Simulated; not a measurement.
# LiF: a listed cell, distorted in several ways

How do energy, forces, pressure and gap of LiF change under moves of single atoms, random distortions, further strains and shifts? Each case is one self-consistent run.

Computed with an electronic-structure code (DFT PBE, scalar-relativistic, plane waves, PAW, unless a step's input says otherwise).

**1. The starting structure**

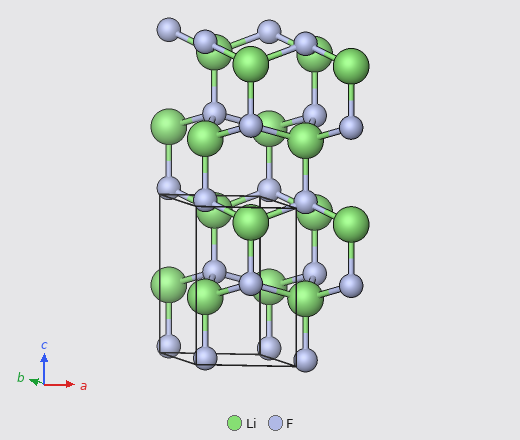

Start, viewed slightly off an axis; lithium green, fluorine light blue. 2×2×2 cells are drawn.

Structure file:

```xyz
4
Lattice="3.0609 0.0000 0.0000 -1.5305 2.6509 0.0000 0.0000 0.0000 4.8073" Properties=species:S:1:pos:R:3 pbc="T T T"
Li    0.0000    1.7672    1.8323
Li    1.5305    0.8836    4.2360
F     0.0000    1.7672    4.7777
F     1.5305    0.8836    2.3741
```

The structure comes from the Materials Project (structure only).

**2. One atom moved**

The change: atom 1 (Li) moved by 0.09 Å.

Input file input.yaml:

```yaml
crystal:
  lattice:
    - [3.0609398175, 0.0, 0.0]
    - [-1.5304699087, 2.6508516414, 0.0]
    - [0.0, 0.0, 4.80732457]
  atoms:
    - { symbol: Li, position: [0.33333333, 0.66666667, 0.399875692] }
    - { symbol: Li, position: [0.66666667, 0.33333333, 0.88115426] }
    - { symbol: F, position: [0.33333333, 0.66666667, 0.99384374] }
    - { symbol: F, position: [0.66666667, 0.33333333, 0.49384374] }
basis:
  ecutwfc: 420
kpoints:
  mp_grid: { grid: [9, 9, 6] }
hamiltonian:
  xc: pbe
scf:
  occupations: { method: gaussian, width: 0.02 }
output:
  forces: true
  stress: true
  eigenvalues: true
```

Command:

```sh
$ dft run input.yaml --threads 1 --pin off --max-ram 1331MiB --backend cpu --events-out ev --progress --plain --runs-dir out
```

The program printed, shortened:

```text
Warning: RAYON_NUM_THREADS=1 ignored (pool sized by the plan → 1); use --threads N
[...]
Pseudopotentials: kind: paw
Pseudopotential: Li, paw, valence charge 3, recommended cutoff 420 eV (normal), Li.paw
Pseudopotential: F, paw, valence charge 7, recommended cutoff 420 eV (normal), F.paw
Functional definition: PBE
[...]
Crystal: 4 atoms, lattice volume = 39.007 Å³
Basis set: ecut = 420 eV, 761 PW (Γ), exchange–correlation on 48×48×72 points (8 copies of the dense FFT grid, shifted against one another)
Bands: 14, of which v1, the nominal top of the filled ones, is band 10 counted from 1 (9 counted from 0)
Symmetry: 6 space group operations
Space group: P3m1 (ITA 156), of the structure as read, at distance tolerance 3.4e-5 Å
k-points: 62 of 486 (time reversal used)
[...]
SCF iter   1: F=—  HF=-2032.324105 eV  |F-HF|=—  |Δ(HF+E_count)|=         —  Δρ=7.38e-4  dr2=1.39e-4  ethr=1.77e-3  ⟨swp⟩=6.0  Hψ=4213  notcnv=0
[...]
SCF iter   6: F=-2032.324165 eV  HF=-2032.324165 eV  |F-HF|=2.36e-8  |Δ(HF+E_count)|=   1.18e-7  Δρ=4.83e-6  dr2=4.84e-9  ethr=5.00e-10  ⟨swp⟩=2.0  Hψ=3051  notcnv=0
[...]
SCF converged after 6 iterations
Free energy (F): -2032.324165 eV
[...]
E sigma→0 (E₀):  -2032.324165 eV
Fermi energy:    3.287170 eV
[...]
--- Forces (eV/Å), atoms counted from 1 ---
  atom   1  Li    -0.00000000    -0.00000000    -0.40872236
  atom   2  Li     0.00000000     0.00000000     0.19360620
  atom   3  F      0.00000000     0.00000000     0.05896108
  atom   4  F      0.00000000    -0.00000000     0.15612738
[...]
--- Stress (GPa, compression-positive) ---
        4.510741       0.000000       0.000000
        0.000000       4.510741      -0.000000
        0.000000      -0.000000       2.057355
  P = ⅓ Tr σ = 3.6929 GPa (36.929 kbar)
--- Band table (eV; the first three rows and the last of 62) ---
  k-point 0: bands = ["-41.0916", "-40.9709", "-20.2292", "-19.8367", "-2.9402", "-1.2685", "-1.2685", "-0.7967", "-0.7967", "-0.6459", "7.2203", "11.5271", "14.7670", "18.0300"]
[...]
```

Run time: 3.6 s. Hardware: 1 thread of an Arm CPU, shared host; peak memory 0.31 GiB.

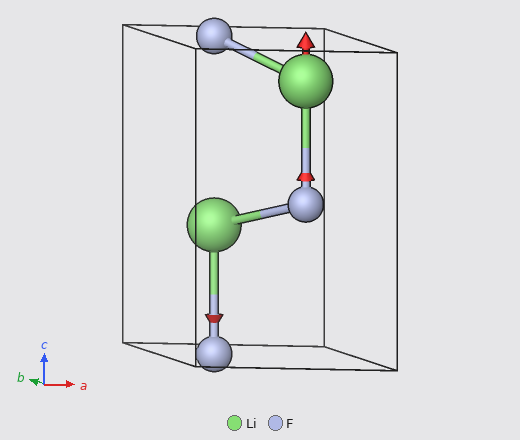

The distorted cell with the forces as red arrows; the longest stands for 0.41 eV/Å.

**3. Random moves and strain, cell strained**

The change: strain xx, yy, zz, yz, xz, xy = +1.7, +6.5, +5.8, +0.4, -2.6, +0.3 %; atoms moved by 0.15 Å root mean square, at most 0.21 Å.

Input file input.yaml:

```yaml
crystal:
  lattice:
    - [3.1122411688, 0.010223539, -0.0789722473]
    - [-1.5472667399, 2.8181512627, 0.0491087151]
    - [-0.1240289739, 0.0174505882, 5.0885049841]
  atoms:
    - { symbol: Li, position: [0.2944076669, 0.648431021, 0.3959899548] }
    - { symbol: Li, position: [0.6392300085, 0.2609490453, 0.8655468262] }
    - { symbol: F, position: [0.3649644923, 0.710418647, 0.9957450054] }
    - { symbol: F, position: [0.7013978323, 0.3802012867, 0.4927142136] }
basis:
  ecutwfc: 420
kpoints:
  mp_grid: { grid: [9, 9, 6] }
hamiltonian:
  xc: pbe
scf:
  occupations: { method: gaussian, width: 0.02 }
output:
  forces: true
  stress: true
  eigenvalues: true
  populations: true
```

Command:

```sh
$ dft run input.yaml --threads 1 --pin off --max-ram 1331MiB --backend cpu --events-out ev --progress --plain --runs-dir out
```

The program printed, shortened:

```text
Warning: RAYON_NUM_THREADS=1 ignored (pool sized by the plan → 1); use --threads N
[...]
[... 4 set-up lines as earlier in the session ...]
[...]
Crystal: 4 atoms, lattice volume = 44.682 Å³
Basis set: ecut = 420 eV, 875 PW (Γ), exchange–correlation on 48×48×72 points (8 copies of the dense FFT grid, shifted against one another)
Bands: 14, of which v1, the nominal top of the filled ones, is band 10 counted from 1 (9 counted from 0)
Symmetry: 1 space group operations
Space group: P1 (ITA 1), of the structure as read, at distance tolerance 3.5e-5 Å
k-points: 244 of 486 (time reversal used)
[...]
SCF iter   1: F=—  HF=-2032.038950 eV  |F-HF|=—  |Δ(HF+E_count)|=         —  Δρ=8.57e-4  dr2=2.55e-4  ethr=1.77e-3  ⟨swp⟩=6.0  Hψ=16847  notcnv=0
[...]
SCF converged after 6 iterations
Free energy (F): -2032.039006 eV
[...]
E sigma→0 (E₀):  -2032.039006 eV
Fermi energy:    2.229819 eV
[...]
--- Forces (eV/Å), atoms counted from 1 ---
  atom   1  Li     0.66937691     0.55290297    -0.66959032
  atom   2  Li     0.02730506     1.23249532     0.06354245
  atom   3  F     -0.06528931    -1.14500889     0.16938400
  atom   4  F     -0.63141783    -0.64045999     0.43669993
[...]
--- Stress (GPa, compression-positive) ---
        0.842282       1.232478      -0.097485
        1.232461       0.326043      -2.685332
       -0.097473      -2.685251      -2.750499
  P = ⅓ Tr σ = -0.5274 GPa (-5.274 kbar)
--- Band table (eV; the first three rows and the last of 244) ---
  k-point 0: bands = ["-42.2838", "-42.1768", "-20.9521", "-20.3794", "-3.3508", "-2.2756", "-1.9696", "-1.7397", "-1.4368", "-1.1793", "5.6390", "9.6965", "12.2357", "15.9536"]
[...]
--- Löwdin populations: 4 sites ---
  site symbol       q [e]
     0     Li      2.1974
     1     Li      2.1995
     2      F      7.7412
     3      F      7.7461
  spilling = 0.005788 (of n_electrons = 20.000000)
```

Run time: 19 s. Hardware: 1 thread of an Arm CPU, shared host; peak memory 0.42 GiB.

By site:

```csv
atom,Löwdin electrons
Li1,2.20
Li2,2.20
F3,7.74
F4,7.75
```

**4. A change within a subgroup**

What differs from the listed cell: strain xx, yy, zz, yz, xz, xy = -5.1, -4.9, +3.0, -6.0, +3.5, -0.2 %; atoms moved by 0.25 Å root mean square, at most 0.27 Å.

Input file input.yaml:

```yaml
crystal:
  lattice:
    - [2.9033932451, -0.0054484729, 0.1060309553]
    - [-1.4564151384, 2.5225707897, -0.2120665761]
    - [0.1665257231, -0.2884394742, 4.9524576988]
  atoms:
    - { symbol: Li, position: [0.264063871, 0.6101756586, 0.341083656] }
    - { symbol: Li, position: [0.735936129, 0.3461117776, 0.841083656] }
    - { symbol: F, position: [0.3673195918, 0.7055160828, 1.033914344] }
    - { symbol: F, position: [0.6326804082, 0.338196481, 0.533914344] }
basis:
  ecutwfc: 420
kpoints:
  mp_grid: { grid: [9, 9, 6] }
hamiltonian:
  xc: pbe
scf:
  occupations: { method: gaussian, width: 0.02 }
output:
  forces: true
  stress: true
  eigenvalues: true
```

Command:

```sh
$ dft run input.yaml --threads 1 --pin off --max-ram 1331MiB --backend cpu --events-out ev --progress --plain --runs-dir out
```

The program printed, shortened:

```text
Warning: 1 symmetry operations that the atoms keep within the bar at which the run's group was sought (crystal.symmetry.tolerance 1.0e-5, or twice it) were not taken beside the 1 unitary ones that the detection took (of a slab, those that keep its plane). If the more symmetric cell is [...]
Warning: RAYON_NUM_THREADS=1 ignored (pool sized by the plan → 1); use --threads N
[...]
[... 4 set-up lines as earlier in the session ...]
[...]
Crystal: 4 atoms, lattice volume = 36.055 Å³
Basis set: ecut = 420 eV, 697 PW (Γ), exchange–correlation on 40×40×72 points (8 copies of the dense FFT grid, shifted against one another)
Bands: 14, of which v1, the nominal top of the filled ones, is band 10 counted from 1 (9 counted from 0)
[... 1 set-up line as earlier in the session ...]
Space group: P1 (ITA 1), of the structure as read, at distance tolerance 3.3e-5 Å
k-points: 244 of 486 (time reversal used)
[...]
SCF iter   1: F=—  HF=-2031.629809 eV  |F-HF|=—  |Δ(HF+E_count)|=         —  Δρ=1.08e-3  dr2=1.67e-4  ethr=1.77e-3  ⟨swp⟩=6.0  Hψ=16690  notcnv=0
[...]
SCF iter   6: F=-2031.630141 eV  HF=-2031.630141 eV  |F-HF|=3.82e-9  |Δ(HF+E_count)|=   5.38e-8  Δρ=3.78e-6  dr2=2.14e-9  ethr=1.56e-10  ⟨swp⟩=2.0  Hψ=11044  notcnv=0
[...]
SCF converged after 6 iterations
Free energy (F): -2031.630141 eV
[...]
E sigma→0 (E₀):  -2031.630141 eV
Fermi energy:    4.116676 eV
[...]
--- Forces (eV/Å), atoms counted from 1 ---
  atom   1  Li     0.07750106    -0.28643045     2.31317222
  atom   2  Li     0.20926909    -0.21035676     2.31316197
  atom   3  F      0.27488514     0.48986377    -2.31313771
  atom   4  F     -0.56164588     0.00691001    -2.31313723
[...]
--- Stress (GPa, compression-positive) ---
        6.185917       1.140242       1.307022
        1.140184       4.869541      -2.263855
        1.307132      -2.263807      29.699025
  P = ⅓ Tr σ = 13.5848 GPa (135.848 kbar)
--- Band table (eV; the first three rows and the last of 244) ---
  k-point 0: bands = ["-40.4075", "-40.3419", "-19.6727", "-19.6240", "-2.2044", "-0.6925", "-0.2486", "-0.2203", "-0.0832", "0.1286", "8.1047", "11.9395", "14.8747", "19.6754"]
[...]
```

Run time: 12 s. Hardware: 1 thread of an Arm CPU, shared host; peak memory 0.4 GiB.

**5. Results**

| step | case | energy (meV/atom) | pressure (GPa) | largest force (eV/Å) | gap on the mesh (eV) |
| --- | --- | --- | --- | --- | --- |
| 2 | one atom moved | +0.0 | 3.7 | 0.41 | 7.87 |
| 3 | random moves and strain, cell strained | +71.3 | -0.5 | 1.23 | 6.82 |
| 4 | a change within a subgroup | +173.5 | 13.6 | 2.38 | 7.98 |

Energies are counted from step 2, with the smearing taken to zero. 

In words: Among the distorted cells of the listed formula and level the largest force, 2.38 eV/Å, comes in step 4, shared by 2 atoms. Among the distorted cells of the listed formula and level the gap runs from 6.82 eV to 7.98 eV.

These are semilocal Kohn-Sham gaps, which aren't the measured quantity. Such gaps usually fall short of the measured ones.
